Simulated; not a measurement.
**Geometry relaxation, with input and output: SiO$_{2}$**

System: SiO$_{2}$ (I-42d, 12 atoms in the cell).
Method: DFT r2SCAN, scalar-relativistic, plane waves, PAW, no spin polarisation.

The structure derives from a Materials Project entry. It belongs to a series of runs on one base structure; here: 0 of 8 O sites taken by Te, cell and atoms relaxed.

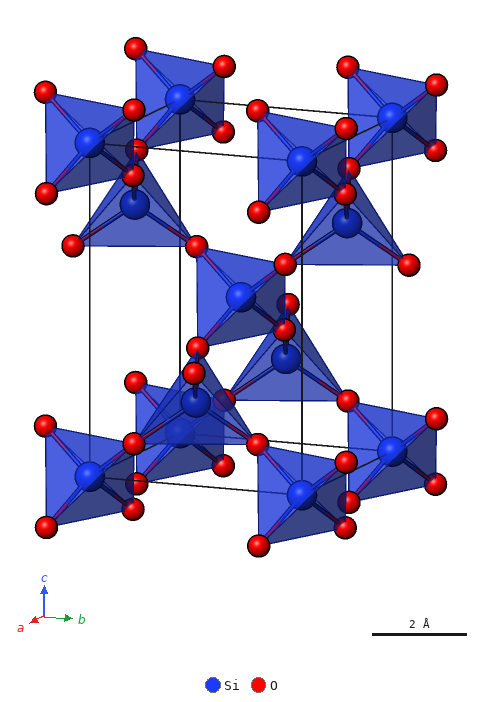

Fig. 1: The input geometry (polyhedral view of the cell of the calculation, seen slightly off an axis; polyhedra are completed across the faces of the cell).

Input:
```yaml
crystal:
  lattice:
    - [4.948782092, 0.0, 0.0]
    - [0.0, 4.948782092, 0.0]
    - [0.0, 0.0, 7.3178531729]
  atoms:
    - { symbol: Si, position: [0.0, 0.0, 0.0] }
    - { symbol: Si, position: [0.5, 0.5, 0.5] }
    - { symbol: Si, position: [0.0, 0.5, 0.25] }
    - { symbol: Si, position: [0.5, 0.0, 0.75] }
    - { symbol: O, position: [0.0974564889, 0.25, 0.125] }
    - { symbol: O, position: [0.5974564889, 0.75, 0.625] }
    - { symbol: O, position: [0.25, 0.5974564889, 0.375] }
    - { symbol: O, position: [0.75, 0.0974564889, 0.875] }
    - { symbol: O, position: [0.75, 0.4025435111, 0.375] }
    - { symbol: O, position: [0.25, 0.9025435111, 0.875] }
    - { symbol: O, position: [0.9025435111, 0.75, 0.125] }
    - { symbol: O, position: [0.4025435111, 0.25, 0.625] }
basis:
  ecutwfc: 500
kpoints:
  mp_grid: { grid: [6, 6, 4] }
hamiltonian:
  xc: r2scan
scf:
  occupations: { method: gaussian, width: 0.02 }
output:
  forces: true
  stress: true
  eigenvalues: true
relax:
  adjacent_minimum: "off"
  f_tol: 0.015
  max_steps: 60
  cell: { stress_tol: 0.15 }
```

Run as:
```bash
dft run input.yaml --threads 2 --pin off --max-ram 5120MiB --backend cpu --events-out ev --progress --plain --runs-dir out
```

The program's output:
```
Engine: dft, x86_64-unknown-linux-gnu
Pseudopotentials: kind: paw
Pseudopotential: Si, paw, valence charge 4, recommended cutoff 500 eV (meta_gga), Si.paw
Pseudopotential: O, paw, valence charge 6, recommended cutoff 500 eV (meta_gga), O.paw
Functional definition: r2SCAN
  parameter k0 = 0.174
  parameter k1 = 0.065
  parameter a1 = 4.9479
  exchange = r2scan_x(k0 = k0, k1 = k1, a1 = a1)
  correlation = r2scan_c
Crystal: 12 atoms, lattice volume = 179.217 Å³
Basis set: ecut = 500 eV, 4527 PW (Γ), exchange–correlation on 160×160×216 points (64 copies of the dense FFT grid, shifted against one another)
Bands: 44, of which v1, the nominal top of the filled ones, is band 32 counted from 1 (31 counted from 0)
Symmetry: 16 space group operations
Space group: I-42d (ITA 122), of the structure as read, at distance tolerance 5.6e-5 Å
k-points: 30 of 144 (time reversal used)
Non-local potential: Si, projectors of the file, l = 0: 2, l = 1: 2, l = 2: 2
Non-local potential: O, projectors of the file, l = 0: 2, l = 1: 2, l = 2: 1
PAW form: soft (Blöchl's): semilocal exchange-correlation on the pseudo side does not see the compensation charge
PAW frozen core: Si, regenerated for the run's functional (the file was generated under x = pbe(κ = 0.804, μ = 0.2195149727645171), c = pbe(β = 0.06672455060314922))
PAW frozen core: O, regenerated for the run's functional (the file was generated under x = pbe(κ = 0.804, μ = 0.2195149727645171), c = pbe(β = 0.06672455060314922))
PAW one-centre angular grid: Si, 302 points (default); XC on 160 Gauss nodes
PAW one-centre angular grid: O, 302 points (default); XC on 160 Gauss nodes
Initial density: superposition of atomic densities (neutral atoms: chi_scale 0, normalization atom), corrected by the library's trained network
Initial wavefunctions: pseudopotential atomic-orbital guess
Functional: x = r2scan, c = r2scan; τ floored in thin density (d = 2e-4 eV/Å³)
SCF iter   1: F=—  HF=-7119.985214 eV  |F-HF|=—  |Δ(HF+E_count)|=         —  Δρ=7.08e-3  dr2=8.91e-2  dr2_τ=1.07e0  ethr=1.77e-3  ⟨swp⟩=7.4  Hψ=6785  notcnv=0  defer=11
preconditioner: auto → Resta (q_TF=auto, 2.298 Å⁻¹)  ε∞=2.5  [insulator: Δε(μ)=6.601 eV  Ē_g=17.896 eV  σ=0.020 eV  W_gap=1.00  n_scr=36 (ndim 8)  ℏωp=22.2 eV  f_vac=0.251  D(μ)=0.00/eV (n_scr^D=0)  ε∞_Penn≈2.5]
SCF iter   2: F=—  HF=-7120.319389 eV  |F-HF|=—  |Δ(HF+E_count)|=   3.34e-1  Δρ=4.42e-3  dr2=2.21e-2  dr2_τ=2.08e-3  ethr=1.39e-4  ⟨swp⟩=3.3  Hψ=2944  notcnv=0  defer=160
SCF iter   3: F=—  HF=-7120.317129 eV  |F-HF|=—  |Δ(HF+E_count)|=   2.26e-3  Δρ=7.41e-4  dr2=8.53e-4  dr2_τ=2.00e-4  ethr=3.45e-5  ⟨swp⟩=2.0  Hψ=2080  notcnv=0  defer=160
SCF iter   4: F=—  HF=-7120.317120 eV  |F-HF|=—  |Δ(HF+E_count)|=   8.55e-6  Δρ=1.64e-4  dr2=2.10e-5  dr2_τ=3.04e-6  ethr=1.33e-6  ⟨swp⟩=2.2  Hψ=2153  notcnv=0  defer=160
SCF iter   5: F=—  HF=-7120.317136 eV  |F-HF|=—  |Δ(HF+E_count)|=   1.59e-5  Δρ=6.43e-5  dr2=7.16e-6  dr2_τ=2.73e-7  ethr=3.28e-8  ⟨swp⟩=2.0  Hψ=2120  notcnv=0  defer=160
SCF iter   6: F=—  HF=-7120.317136 eV  |F-HF|=—  |Δ(HF+E_count)|=   3.41e-8  Δρ=1.52e-5  dr2=4.59e-7  dr2_τ=7.94e-9  ethr=1.12e-8  ⟨swp⟩=2.9  Hψ=2289  notcnv=0  defer=160
SCF iter   7: F=-7120.317136 eV  HF=-7120.317136 eV  |F-HF|=8.69e-9  |Δ(HF+E_count)|=   9.91e-8  Δρ=1.53e-6  dr2=5.69e-9  dr2_τ=2.65e-10  ethr=1.56e-10  ⟨swp⟩=12.3  Hψ=6662  notcnv=0
SCF 1 converged in 7 iterations: F = -7120.317136 eV  dr2 = 5.69e-9
  greatest PAW one-centre occupation: 0.869 electrons in one spin orbital (limit 2), on the O atom at site 11 (counted from 0), in its partial waves of l = 0
relax step   1: F+E_penalty+E_count = -7120.31713597 eV  Δ(F+E_penalty+E_count) = +0.000e0 eV  max|allowed force component| = 4.278e-3 eV/Å  Δτ_max = 0.0000 Å  P = +0.008 GPa  Ω = 179.217 Å³  (7 SCF iters, dr2 threshold 1.00e-7 eV, accepted)
Initial density: handed on by an earlier stage of this run
Initial wavefunctions: pseudopotential atomic-orbital guess (no wavefunctions were taken with the density)
iter 1 solved again at ethr=2.28e-7 eV; its pass at ethr=3.10e-3 eV (dr2=1.46e-4 eV) is discarded
SCF iter   1: F=—  HF=-7120.317131 eV  |F-HF|=—  |Δ(HF+E_count)|=         —  Δρ=1.72e-6  dr2=6.89e-9  dr2_τ=8.88e-10  ethr=2.28e-7  ⟨swp⟩=3.9  Hψ=10460  notcnv=0
eigensolver tolerance schedule: the retry pair's looser diagonalisation over-reported the residual by 21193.56 of it (diagonalisation noise at an unbounded share of the residual, at the tolerance the schedule requests for it); recorded, not acted on — ethr = c·dr2/N_el stays at c = 1.0e-1
preconditioner: auto → Resta (q_TF=auto, 2.298 Å⁻¹)  ε∞=2.6  [insulator: Δε(μ)=6.550 eV  Ē_g=17.812 eV  σ=0.020 eV  W_gap=1.00  n_scr=36 (ndim 8)  ℏωp=22.2 eV  f_vac=0.252  D(μ)=0.00/eV (n_scr^D=0)  ε∞_Penn≈2.6]
SCF iter   2: F=—  HF=-7120.317136 eV  |F-HF|=—  |Δ(HF+E_count)|=   4.66e-6  Δρ=2.08e-6  dr2=5.89e-9  dr2_τ=9.59e-10  ethr=1.08e-11  ⟨swp⟩=4.1  Hψ=3499  notcnv=0
SCF iter   3: F=—  HF=-7120.317136 eV  |F-HF|=—  |Δ(HF+E_count)|=   1.31e-9  Δρ=6.87e-7  dr2=1.27e-9  dr2_τ=5.01e-11  ethr=9.21e-12  ⟨swp⟩=2.9  Hψ=2363  notcnv=0
SCF iter   4: F=-7120.317136 eV  HF=-7120.317136 eV  |F-HF|=3.99e-10  |Δ(HF+E_count)|=   2.74e-9  Δρ=7.82e-7  dr2=6.88e-10  dr2_τ=1.39e-10  ethr=1.69e-12  ⟨swp⟩=6.1  Hψ=4950  notcnv=0
SCF 2 converged in 4 iterations: F = -7120.317136 eV  dr2 = 6.88e-10
relax step   2: F+E_penalty+E_count = -7120.31713597 eV  Δ(F+E_penalty+E_count) = -1.077e-9 eV  max|allowed force component| = 4.268e-3 eV/Å  Δτ_max = 0.0000 Å  P = +0.008 GPa  Ω = 179.217 Å³  stress off target by 2.34e-2 GPa  SCF on the basis re-selected at this cell (its energy is not comparable with the rows above)  (4 SCF iters)
```

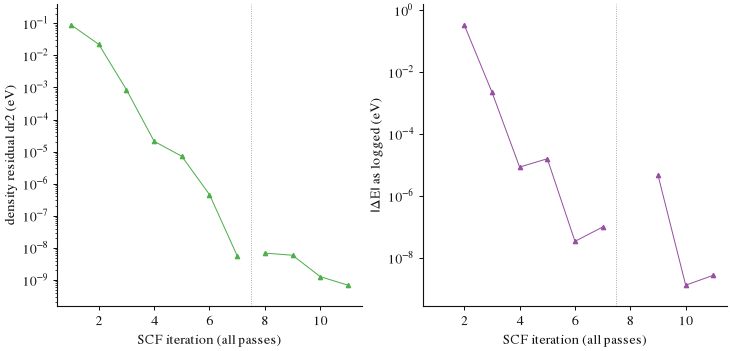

Fig. 2: Convergence of the self-consistent field: density residual dr2 and size of the energy change against the SCF iteration. The dotted lines part the SCF passes of the relaxation: geometry steps, rejected trials and re-solves on a re-selected basis. The passes take 7 and 4 iterations.

```
basis re-selected at this cell: Δ(F+E_penalty+E_count) = -1.077e-9 eV, ΔP = +0.000 GPa vs the last step (what re-selecting the basis moved, of the pressure what is left beyond the Pulay correction that the steps carried, after the strain that the cell walked since its last selection, with what the two solves' SCF thresholds leave and, on support functions, any second-order correction that the steps lacked; it is no measure of the basis error at this ecutwfc). This SCF's stress stands 2.34e-2 GPa from its target on what of the cell is left free (relax.cell.stress_tol is 1.50e-1 GPa) and its largest allowed force component is 4.27e-3 eV/Å (relax.f_tol is 1.50e-2 eV/Å): within both
SCF converged after 4 iterations
Free energy (F): -7120.317136 eV
Harris-Foulkes:  -7120.317136 eV  (|F-HF|=3.99e-10)
Internal energy: -7120.317136 eV  (E = F + TS)
E sigma→0 (E₀):  -7120.317136 eV
Fermi energy:    3.616738 eV
--- Per-component energies (eV) ---
  E_band       = -423.767407
  E_kinetic    = 1620.414437
  E_local      = -4691.765377  (includes V_loc(G=0)·N_el)
  E_nonlocal   = 472.062711
  E_hartree    = 1743.109479
  E_xc         = -800.095093
  E_vxc        = -1059.474986  (∫ρ·V_xc dr)
  E_paw        = -3367.623141  (= ΣΔE_a)
  E_vpaw       = -318.250029  (= ΣTr[D̂ρ^β])
  E_aug_tail   = 0.008380  (compensation charges beyond the density's cutoff)
  E_vtau       = 67.016769  (kinetic-family band-sum trace: ∫τ·v_τ [+ j·A + Jᵃ·Aᵃ] dr)
  E_ewald      = -2095.867272
  E_core_change = -0.561259  (= ΣΔE_core)
  E_smearing   = -0.000000  (= −TS)
  E_closure    = -0.000000  (closes the sum)
  Σ components = -7120.317136   (vs F -7120.317136, Δ=0.00e0)
--- Forces (eV/Å), atoms counted from 1 ---
  atom   1  Si    -0.00000000     0.00000000    -0.00000000
  atom   2  Si    -0.00000000     0.00000000    -0.00000000
  atom   3  Si    -0.00000000    -0.00000000    -0.00000000
  atom   4  Si    -0.00000000    -0.00000000     0.00000000
  atom   5  O      0.00426760    -0.00000000    -0.00000000
  atom   6  O      0.00426760    -0.00000000    -0.00000000
  atom   7  O      0.00000000     0.00426760    -0.00000000
  atom   8  O      0.00000000     0.00426760    -0.00000000
  atom   9  O      0.00000000    -0.00426760     0.00000000
  atom  10  O      0.00000000    -0.00426760     0.00000000
  atom  11  O     -0.00426760    -0.00000000     0.00000000
  atom  12  O     -0.00426760    -0.00000000     0.00000000
  max |Σ_I F_I| component: 6.87e-18 eV/Å
--- Stress (GPa, compression-positive) ---
        0.023431       0.000000       0.000000
        0.000000       0.023431      -0.000000
        0.000000      -0.000000      -0.022111
  P = ⅓ Tr σ = 0.0083 GPa (0.083 kbar)
--- Band table (eV; the first three rows and the last of 30) ---
  k-point 0: bands = ["-19.8391", "-18.9217", "-18.9217", "-17.8229", "-17.8229", "-17.7914", "-17.7914", "-17.7352", "-8.9308", "-6.7898", "-6.7898", "-5.2340", "-5.2340", "-4.9680", "-4.6434", "-4.6434", "-2.2408", "-2.1782", "-2.1782", "-1.8072", "-1.7587", "-1.7587", "-1.2725", "-1.2725", "-1.2218", "-1.1612", "-1.1612", "-0.3674", "0.0235", "0.0235", "0.3417", "0.3417", "6.8918", "9.9683", "9.9683", "10.0654", "11.4802", "11.4802", "12.0480", "12.0708", "12.0708", "13.0095", "13.0095", "13.1903"]
  k-point 1: bands = ["-19.7754", "-19.2953", "-18.5110", "-17.8408", "-17.8183", "-17.8183", "-17.7960", "-17.7960", "-8.7566", "-7.5776", "-6.0399", "-5.1605", "-5.1605", "-5.0875", "-4.7467", "-4.7467", "-2.1576", "-2.1349", "-2.0553", "-1.8624", "-1.6586", "-1.6586", "-1.5649", "-1.3947", "-1.3189", "-1.3189", "-0.7882", "-0.3934", "0.0564", "0.0564", "0.2815", "0.2815", "7.2028", "9.0649", "10.1450", "10.3651", "11.5215", "11.5215", "11.8979", "11.8979", "12.1158", "12.6786", "13.1500", "13.4306"]
  k-point 2: bands = ["-19.5890", "-19.5890", "-18.1246", "-18.1246", "-17.8072", "-17.8072", "-17.8072", "-17.8072", "-8.2733", "-8.2733", "-5.4490", "-5.4490", "-4.9678", "-4.9678", "-4.9678", "-4.9678", "-2.0028", "-2.0028", "-1.9144", "-1.9144", "-1.7546", "-1.7546", "-1.4621", "-1.4621", "-1.4621", "-1.4621", "-0.5214", "-0.5214", "0.1550", "0.1550", "0.1550", "0.1550", "8.0179", "8.0179", "10.3169", "10.3169", "11.6591", "11.6591", "11.6591", "11.6591", "12.3347", "12.3347", "13.2266", "13.2266"]
  k-point 29: bands = ["-18.9306", "-18.9306", "-18.9306", "-18.9306", "-17.8035", "-17.8035", "-17.8035", "-17.8035", "-6.9507", "-6.9507", "-6.9507", "-6.9507", "-4.6137", "-4.6137", "-4.6137", "-4.6137", "-2.4447", "-2.4447", "-2.4447", "-2.4447", "-1.5227", "-1.5227", "-1.5227", "-1.5227", "-0.6737", "-0.6737", "-0.6737", "-0.6737", "-0.1077", "-0.1077", "-0.1077", "-0.1077", "10.5744", "10.5744", "10.5744", "10.5744", "10.7677", "10.7677", "10.7677", "10.7677", "12.6569", "12.6569", "12.6569", "12.6569"]
--- Relaxed structure (1 steps of the walk, 1 accepted, 1 SCFs on fresh bases) ---
  F+E_penalty+E_count = -7120.31713597 eV   max|allowed force component| = 4.268e-3 eV/Å   (the final SCF, on the basis selected at the relaxed cell)
  cell:  # Å, volume = 179.2175 Å³
    - [4.948782092, 0.0, 0.0]
    - [0.0, 4.948782092, 0.0]
    - [0.0, 0.0, 7.3178531729]
  atoms:
    - { symbol: Si, position: [0.0, 0.0, 0.0] }
    - { symbol: Si, position: [0.5, 0.5, 0.5] }
    - { symbol: Si, position: [0.0, 0.5, 0.25] }
    - { symbol: Si, position: [0.5, 0.0, 0.75] }
    - { symbol: O, position: [0.09745648890000001, 0.25, 0.125] }
    - { symbol: O, position: [0.5974564889, 0.75, 0.6250000000000001] }
    - { symbol: O, position: [0.25, 0.5974564889, 0.375] }
    - { symbol: O, position: [0.75, 0.09745648890000001, 0.875] }
    - { symbol: O, position: [0.75, 0.40254351110000003, 0.375] }
    - { symbol: O, position: [0.25, 0.9025435111000001, 0.875] }
    - { symbol: O, position: [0.9025435111000001, 0.75, 0.125] }
    - { symbol: O, position: [0.40254351110000003, 0.25, 0.6250000000000001] }
```

Trajectory as extended XYZ (Å, eV, eV/Å), 2 frames, from step=1 to step=2:
```
12
Lattice="4.9488 0.0000 0.0000 0.0000 4.9488 0.0000 0.0000 0.0000 7.3179" Properties=species:S:1:pos:R:3:forces:R:3 step=1 energy=-7120.31714 pressure_GPa=0.01
Si    0.0000    0.0000    0.0000    0.0000   0.0000   0.0000
Si    2.4744    2.4744    3.6589    0.0000   0.0000   0.0000
Si    0.0000    2.4744    1.8295    0.0000   0.0000   0.0000
Si    2.4744    0.0000    5.4884    0.0000   0.0000   0.0000
O     0.4823    1.2372    0.9147    0.0043   0.0000   0.0000
O     2.9567    3.7116    4.5737    0.0043   0.0000   0.0000
O     1.2372    2.9567    2.7442    0.0000   0.0043   0.0000
O     3.7116    0.4823    6.4031    0.0000   0.0043   0.0000
O     3.7116    1.9921    2.7442    0.0000  -0.0043   0.0000
O     1.2372    4.4665    6.4031    0.0000  -0.0043   0.0000
O     4.4665    3.7116    0.9147   -0.0043   0.0000   0.0000
O     1.9921    1.2372    4.5737   -0.0043   0.0000   0.0000
12
Lattice="4.9488 0.0000 0.0000 0.0000 4.9488 0.0000 0.0000 0.0000 7.3179" Properties=species:S:1:pos:R:3:forces:R:3 step=2 energy=-7120.31714 pressure_GPa=0.01
Si    0.0000    0.0000    0.0000    0.0000   0.0000   0.0000
Si    2.4744    2.4744    3.6589    0.0000   0.0000   0.0000
Si    0.0000    2.4744    1.8295    0.0000   0.0000   0.0000
Si    2.4744    0.0000    5.4884    0.0000   0.0000   0.0000
O     0.4823    1.2372    0.9147    0.0043   0.0000   0.0000
O     2.9567    3.7116    4.5737    0.0043   0.0000   0.0000
O     1.2372    2.9567    2.7442    0.0000   0.0043   0.0000
O     3.7116    0.4823    6.4031    0.0000   0.0043   0.0000
O     3.7116    1.9921    2.7442    0.0000  -0.0043   0.0000
O     1.2372    4.4665    6.4031    0.0000  -0.0043   0.0000
O     4.4665    3.7116    0.9147   -0.0043   0.0000   0.0000
O     1.9921    1.2372    4.5737   -0.0043   0.0000   0.0000
```

Summary:

```json
{"quantity": "outcome", "value": "converged"}
{"quantity": "space group (tolerance 0.01 Å)", "value": "I-42d (122)"}
{"quantity": "electrons treated", "value": "64"}
{"quantity": "free energy", "value": "−7120.3171 eV"}
{"quantity": "Fermi energy", "value": "3.617 eV"}
{"quantity": "gap on the k-point mesh", "value": "6.55 eV"}
{"quantity": "pressure", "value": "0.01 GPa"}
{"quantity": "final volume", "value": "179.22 Å³"}
{"quantity": "largest force (length of the vector) at the end", "value": "0.004 eV/Å"}
{"quantity": "final cell", "value": "a = 4.949 Å, b = 4.949 Å, c = 7.318 Å, α = 90.00°, β = 90.00°, γ = 90.00°"}
{"quantity": "hardware", "value": "2 threads of Intel Xeon @ 2.50GHz (Skylake/Cascade Lake), 192 GiB of memory available, shared host"}
{"quantity": "wall time", "value": "55 s (CPU time 1.7 min)"}
{"quantity": "peak memory", "value": "0.85 GiB"}
```
